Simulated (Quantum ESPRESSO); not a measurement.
# Run report: TiCl₂, projected density-of-states run (part 1 of 2)

System: TiCl₂ (slab, 6 atoms in the cell).
Method: Kohn-Sham DFT of a periodic cell, PBE with D2, GBRV 1.5 PBE, no spin polarisation (Quantum ESPRESSO 7.5).

The structure derives from an entry of the Crystallography Open Database.

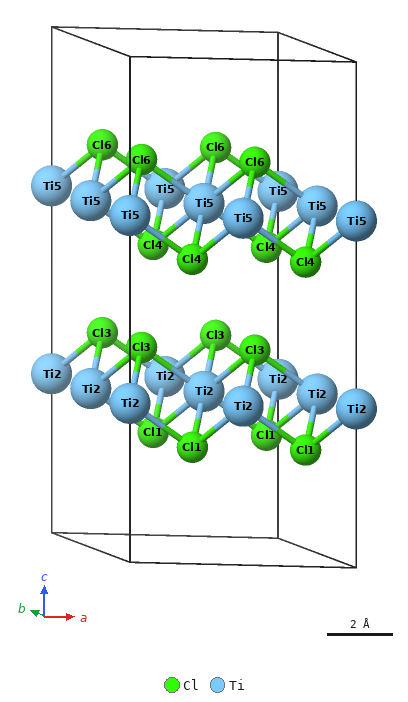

Fig. 1: The structure (ball-and-stick view of the 2 × 2 repeat of the cell, with the vacuum cut short, seen slightly off an axis; atoms are numbered from 1 in the order of the input). An atom can appear more than once, as a periodic image. Near neighbours in the periodic cell (some may lie outside the picture): Cl has 3 Ti at 2.53 Å; Ti has 6 Cl at 2.53 Å.

**The input**
```
&CONTROL
  calculation = 'scf'
  prefix = 'pwscf'
  outdir = './tmp'
  pseudo_dir = './pseudo'
  tprnfor = .true.
  disk_io = 'low'
/
&SYSTEM
  ibrav = 0
  celldm(1) = 8
  nat = 6
  ntyp = 2
  ecutwfc = 40
  ecutrho = 200
  nbnd = 36
  occupations = 'smearing'
  smearing = 'gaussian'
  degauss = 0.00734986
  vdw_corr = 'grimme-d2'
/
&ELECTRONS
  conv_thr = 6d-09
  electron_maxstep = 150
  mixing_beta = 0.3
  mixing_mode = 'local-TF'
  tqr = .true.
/
ATOMIC_SPECIES
Cl    35.4500 cl_pbe_v1.4.uspp.F.UPF
Ti    47.8670 ti_pbe_v1.4.uspp.F.UPF
CELL_PARAMETERS alat
  0.8411647030160  -0.0000000000000   0.0000000000000
 -0.4205823515041   0.7284700015764   0.0000000000000
  0.0000000000000   0.0000000000000   5.6248879178314
ATOMIC_POSITIONS crystal
Cl     0.6666666667    0.3333333334    0.3149606299
Ti     0.0000000000    0.0000000000    0.3766404199
Cl     0.3333333333    0.6666666666    0.4383202100
Cl     0.6666666667    0.3333333334    0.5616797900
Ti     0.0000000000    0.0000000000    0.6233595801
Cl     0.3333333333    0.6666666666    0.6850393701
K_POINTS automatic
9 9 1 0 0 0
```

**File nscf.in**
```
&CONTROL
  calculation = 'nscf'
  prefix = 'pwscf'
  outdir = './tmp'
  pseudo_dir = './pseudo'
  disk_io = 'low'
/
&SYSTEM
  ibrav = 0
  celldm(1) = 8
  nat = 6
  ntyp = 2
  ecutwfc = 40
  ecutrho = 200
  nbnd = 36
  occupations = 'tetrahedra_opt'
  vdw_corr = 'grimme-d2'
/
&ELECTRONS
  conv_thr = 1d-08
  electron_maxstep = 150
  mixing_beta = 0.3
  mixing_mode = 'local-TF'
  tqr = .true.
  startingwfc = 'random'
/
ATOMIC_SPECIES
Cl    35.4500 cl_pbe_v1.4.uspp.F.UPF
Ti    47.8670 ti_pbe_v1.4.uspp.F.UPF
CELL_PARAMETERS alat
  0.8411647030160  -0.0000000000000   0.0000000000000
 -0.4205823515041   0.7284700015764   0.0000000000000
  0.0000000000000   0.0000000000000   5.6248879178314
ATOMIC_POSITIONS crystal
Cl     0.6666666667    0.3333333334    0.3149606299
Ti     0.0000000000    0.0000000000    0.3766404199
Cl     0.3333333333    0.6666666666    0.4383202100
Cl     0.6666666667    0.3333333334    0.5616797900
Ti     0.0000000000    0.0000000000    0.6233595801
Cl     0.3333333333    0.6666666666    0.6850393701
K_POINTS automatic
14 14 2 0 0 0
```

**File projwfc.in**
```
&PROJWFC
  prefix = 'pwscf'
  outdir = './tmp'
  filpdos = 'p'
  Emin = -13
  Emax = 12
  DeltaE = 0.05
/
```

Run as:
```bash
OMP_NUM_THREADS=1 mpirun -n 2 pw.x -nk 2 -in pw.in > pw.out
OMP_NUM_THREADS=1 mpirun -n 2 pw.x -nk 2 -in nscf.in > nscf.out
OMP_NUM_THREADS=1 mpirun -n 1 projwfc.x -in projwfc.in > projwfc.out
```

**What the program printed**
```
This program is part of the open-source Quantum ESPRESSO suite
     for quantum simulation of materials; please cite
         "P. Giannozzi et al., J. Phys.:Condens. Matter 21 395502 (2009);
         "P. Giannozzi et al., J. Phys.:Condens. Matter 29 465901 (2017);
         "P. Giannozzi et al., J. Chem. Phys. 152 154105 (2020);
          URL
     in publications or presentations arising from this work. More details at

     Message from routine setup:
     using ibrav=0 with symmetry is DISCOURAGED, use correct ibrav instead

     K-points division:     npool     =       2
     Subspace diagonalization in iterative solution of the eigenvalue problem:
     a serial algorithm will be used

     G-vector sticks info
     --------------------
     sticks:   dense  smooth     PW     G-vecs:    dense   smooth      PW
     Sum         637     499    151                84119    60475   10077

     Using Slab Decomposition

     bravais-lattice index     =            0
     lattice parameter (alat)  =       8.0000  a.u.
     unit-cell volume          =    1764.7230 (a.u.)^3
     number of atoms/cell      =            6
     number of atomic types    =            2
     number of electrons       =        52.00
     number of Kohn-Sham states=           36
     kinetic-energy cutoff     =      40.0000  Ry
     charge density cutoff     =     200.0000  Ry
     scf convergence threshold =      6.0E-09
     mixing beta               =       0.3000
     number of iterations used =            8  local-TF  mixing
     Exchange-correlation=  SLA  PW   PBX  PBC
                           (   1   4   3   4   0   0   0)

     celldm(1)=   8.000000  celldm(2)=   0.000000  celldm(3)=   0.000000
     celldm(4)=   0.000000  celldm(5)=   0.000000  celldm(6)=   0.000000

     crystal axes: (cart. coord. in units of alat)
               a(1) = (   0.841165  -0.000000   0.000000 )
               a(2) = (  -0.420582   0.728470   0.000000 )
               a(3) = (   0.000000   0.000000   5.624888 )

     reciprocal axes: (cart. coord. in units 2 pi/alat)
               b(1) = (  1.188828  0.686370 -0.000000 )
               b(2) = (  0.000000  1.372740 -0.000000 )
               b(3) = ( -0.000000 -0.000000  0.177781 )

     PseudoPot. # 1 for Cl read from file:
     cl_pbe_v1.4.uspp.F.UPF
     Pseudo is Ultrasoft + core correction, Zval =  7.0
     Generated by new atomic code, or converted to UPF format
     Using radial grid of  909 points,  6 beta functions with:
                l(1) =   0
                l(2) =   0
                l(3) =   1
                l(4) =   1
                l(5) =   2
                l(6) =   2
     Q(r) pseudized with  8 coefficients,  rinner =    1.300   1.300   1.300
                                                       1.300   1.300

     PseudoPot. # 2 for Ti read from file:
     ti_pbe_v1.4.uspp.F.UPF
     Pseudo is Ultrasoft + core correction, Zval = 12.0
     Generated by new atomic code, or converted to UPF format
     Using radial grid of  851 points,  6 beta functions with:
                l(1) =   0
                l(2) =   0
                l(3) =   1
                l(4) =   1
                l(5) =   2
                l(6) =   2
     Q(r) pseudized with  6 coefficients,  rinner =    1.000   1.000   1.000
                                                       1.000   1.000

     atomic species   valence    mass     pseudopotential
     Cl                7.00    35.45000     Cl( 1.00)
     Ti               12.00    47.86700     Ti( 1.00)

     12 Sym. Ops., with inversion, found

   Cartesian axes

     site n.     atom                  positions (alat units)
         1        Cl     tau(   1) = (   0.4205824   0.2428233   1.7716182  )
         2        Ti     tau(   2) = (   0.0000000   0.0000000   2.1185601  )
         3        Cl     tau(   3) = (   0.0000000   0.4856467   2.4655021  )
         4        Cl     tau(   4) = (   0.4205824   0.2428233   3.1593859  )
         5        Ti     tau(   5) = (   0.0000000   0.0000000   3.5063278  )
         6        Cl     tau(   6) = (   0.0000000   0.4856467   3.8532697  )

     -------------------------------------------------
     Parameters for Dispersion (Grimme-D2) Correction:
     -------------------------------------------------
       atom      VdW radius       C_6

        Cl         3.097        175.885
        Ti         2.952        374.666

     number of k points=    12  Gaussian smearing, width (Ry)=  0.0073
                       cart. coord. in units 2pi/alat
        k(    1) = (   0.0000000   0.0000000   0.0000000), wk =   0.0246914
        k(    2) = (   0.0000000   0.1525267   0.0000000), wk =   0.1481481
        k(    3) = (   0.0000000   0.3050534   0.0000000), wk =   0.1481481
        k(    4) = (   0.0000000   0.4575800   0.0000000), wk =   0.1481481
        k(    5) = (   0.0000000   0.6101067   0.0000000), wk =   0.1481481
        k(    6) = (   0.1320920   0.2287900   0.0000000), wk =   0.1481481
        k(    7) = (   0.1320920   0.3813167   0.0000000), wk =   0.2962963
        k(    8) = (   0.1320920   0.5338434   0.0000000), wk =   0.2962963
        k(    9) = (   0.1320920   0.6863701   0.0000000), wk =   0.1481481
        k(   10) = (   0.2641840   0.4575800   0.0000000), wk =   0.1481481
        k(   11) = (   0.2641840   0.6101067   0.0000000), wk =   0.2962963
        k(   12) = (   0.3962759   0.6863701   0.0000000), wk =   0.0493827

     Dense  grid:    84119 G-vectors     FFT dimensions: (  32,  32, 216)

     Smooth grid:    60475 G-vectors     FFT dimensions: (  27,  27, 192)
     Real space treatment of Q(r)

     Check: negative core charge=   -0.000002

     Initializing real-space augmentation for DENSE grid
     Message from routine real_space_q:
     integrated real space q too different from target q
     Largest difference:   0.000462 for atom type # 2

     Initial potential from superposition of free atoms

     starting charge      49.9999, renormalised to      52.0000

     negative rho (up, down):  6.952E-02 0.000E+00
     Starting wfcs are   36 randomized atomic wfcs

     Self-consistent Calculation

     iteration #  1     ecut=    40.00 Ry     beta= 0.30
     Davidson diagonalization with overlap
     ethr =  1.00E-02,  avg # of iterations =  3.2

     negative rho (up, down):  6.372E-02 0.000E+00

     total energy              =    -372.36923946 Ry
     estimated scf accuracy    <       0.74243782 Ry

     iteration #  2     ecut=    40.00 Ry     beta= 0.30
     Davidson diagonalization with overlap
     ethr =  1.43E-03,  avg # of iterations =  2.3

     negative rho (up, down):  5.695E-02 0.000E+00

     total energy              =    -372.32072920 Ry
     estimated scf accuracy    <       0.35654299 Ry

     iteration #  3     ecut=    40.00 Ry     beta= 0.30
     Davidson diagonalization with overlap
     ethr =  6.86E-04,  avg # of iterations =  1.9

     negative rho (up, down):  5.640E-02 0.000E+00

     total energy              =    -372.32422040 Ry
     estimated scf accuracy    <       0.06936310 Ry

     iteration #  4     ecut=    40.00 Ry     beta= 0.30
     Davidson diagonalization with overlap
     ethr =  1.33E-04,  avg # of iterations =  7.3

     negative rho (up, down):  6.115E-02 0.000E+00

     total energy              =    -372.33012195 Ry
     estimated scf accuracy    <       0.01416742 Ry

     iteration #  5     ecut=    40.00 Ry     beta= 0.30
     Davidson diagonalization with overlap
     ethr =  2.72E-05,  avg # of iterations =  3.6

     negative rho (up, down):  6.215E-02 0.000E+00

     total energy              =    -372.33083970 Ry
     estimated scf accuracy    <       0.00485228 Ry

     iteration #  6     ecut=    40.00 Ry     beta= 0.30
     Davidson diagonalization with overlap
     ethr =  9.33E-06,  avg # of iterations =  5.3

     negative rho (up, down):  5.932E-02 0.000E+00

     total energy              =    -372.33019540 Ry
     estimated scf accuracy    <       0.00338096 Ry

     iteration #  7     ecut=    40.00 Ry     beta= 0.30
     Davidson diagonalization with overlap
     ethr =  6.50E-06,  avg # of iterations =  4.6

     negative rho (up, down):  6.038E-02 0.000E+00

     total energy              =    -372.33014032 Ry
     estimated scf accuracy    <       0.00206036 Ry

     iteration #  8     ecut=    40.00 Ry     beta= 0.30
     Davidson diagonalization with overlap
     ethr =  3.96E-06,  avg # of iterations =  4.2

     negative rho (up, down):  5.946E-02 0.000E+00

     total energy              =    -372.32956182 Ry
     estimated scf accuracy    <       0.00351204 Ry

     iteration #  9     ecut=    40.00 Ry     beta= 0.30
     Davidson diagonalization with overlap
     ethr =  3.96E-06,  avg # of iterations =  5.8

     negative rho (up, down):  6.414E-02 0.000E+00

     total energy              =    -372.33020690 Ry
     estimated scf accuracy    <       0.00072787 Ry

     iteration # 10     ecut=    40.00 Ry     beta= 0.30
     Davidson diagonalization with overlap
     ethr =  1.40E-06,  avg # of iterations =  7.5

     negative rho (up, down):  6.469E-02 0.000E+00

     total energy              =    -372.33034515 Ry
     estimated scf accuracy    <       0.00018832 Ry

     iteration # 11     ecut=    40.00 Ry     beta= 0.30
     Davidson diagonalization with overlap
     ethr =  3.62E-07,  avg # of iterations =  3.3

     negative rho (up, down):  6.293E-02 0.000E+00

     total energy              =    -372.33036218 Ry
     estimated scf accuracy    <       0.00017055 Ry

     iteration # 12     ecut=    40.00 Ry     beta= 0.30
     Davidson diagonalization with overlap
     ethr =  3.28E-07,  avg # of iterations =  5.3

     negative rho (up, down):  6.330E-02 0.000E+00

     total energy              =    -372.33037743 Ry
     estimated scf accuracy    <       0.00001994 Ry

     iteration # 13     ecut=    40.00 Ry     beta= 0.30
     Davidson diagonalization with overlap
     ethr =  3.84E-08,  avg # of iterations =  1.9

     negative rho (up, down):  6.315E-02 0.000E+00

     total energy              =    -372.33039352 Ry
     estimated scf accuracy    <       0.00000356 Ry

     iteration # 14     ecut=    40.00 Ry     beta= 0.30
     Davidson diagonalization with overlap
     ethr =  6.84E-09,  avg # of iterations =  3.8

     negative rho (up, down):  6.307E-02 0.000E+00

     total energy              =    -372.33039213 Ry
     estimated scf accuracy    <       0.00000023 Ry

     iteration # 15     ecut=    40.00 Ry     beta= 0.30
     Davidson diagonalization with overlap
     ethr =  4.33E-10,  avg # of iterations =  4.2

     negative rho (up, down):  6.308E-02 0.000E+00

     total energy              =    -372.33039091 Ry
     estimated scf accuracy    <       0.00000010 Ry

     iteration # 16     ecut=    40.00 Ry     beta= 0.30
     Davidson diagonalization with overlap
     ethr =  1.97E-10,  avg # of iterations =  1.9

     negative rho (up, down):  6.313E-02 0.000E+00

     total energy              =    -372.33039159 Ry
     estimated scf accuracy    <       0.00000003 Ry

     iteration # 17     ecut=    40.00 Ry     beta= 0.30
     Davidson diagonalization with overlap
     ethr =  6.33E-11,  avg # of iterations =  3.2

     negative rho (up, down):  6.311E-02 0.000E+00

     total energy              =    -372.33039293 Ry
     estimated scf accuracy    <          9.8E-09 Ry

     iteration # 18     ecut=    40.00 Ry     beta= 0.30
     Davidson diagonalization with overlap
     ethr =  1.88E-11,  avg # of iterations =  1.8

     negative rho (up, down):  6.314E-02 0.000E+00

     End of self-consistent calculation

          k = 0.0000 0.0000 0.0000 (  7555 PWs)   bands (ev):

   -55.9261 -55.9261 -32.1995 -32.1995 -32.1851 -32.1851 -32.1851 -32.1851
   -15.9165 -15.8082 -15.3558 -15.2342  -5.2849  -4.8149  -3.3800  -3.3800
    -3.3458  -3.3458  -3.2607  -2.5797  -2.3105  -2.3105  -2.2564  -2.2564
     1.8519   1.8519   1.8613   1.8613   2.0384   2.0874   3.3246   3.3246
     3.3952   3.3952   4.3280   4.7287

          k = 0.0000 0.1525 0.0000 (  7545 PWs)   bands (ev):
```

Time and hardware: the Quantum ESPRESSO run behind this (6 atoms in its input) took 4 min of wall time on 2 MPI ranks of Intel Xeon Platinum 8124M (Skylake/Cascade Lake). The host was shared with other jobs, which can slow a run.
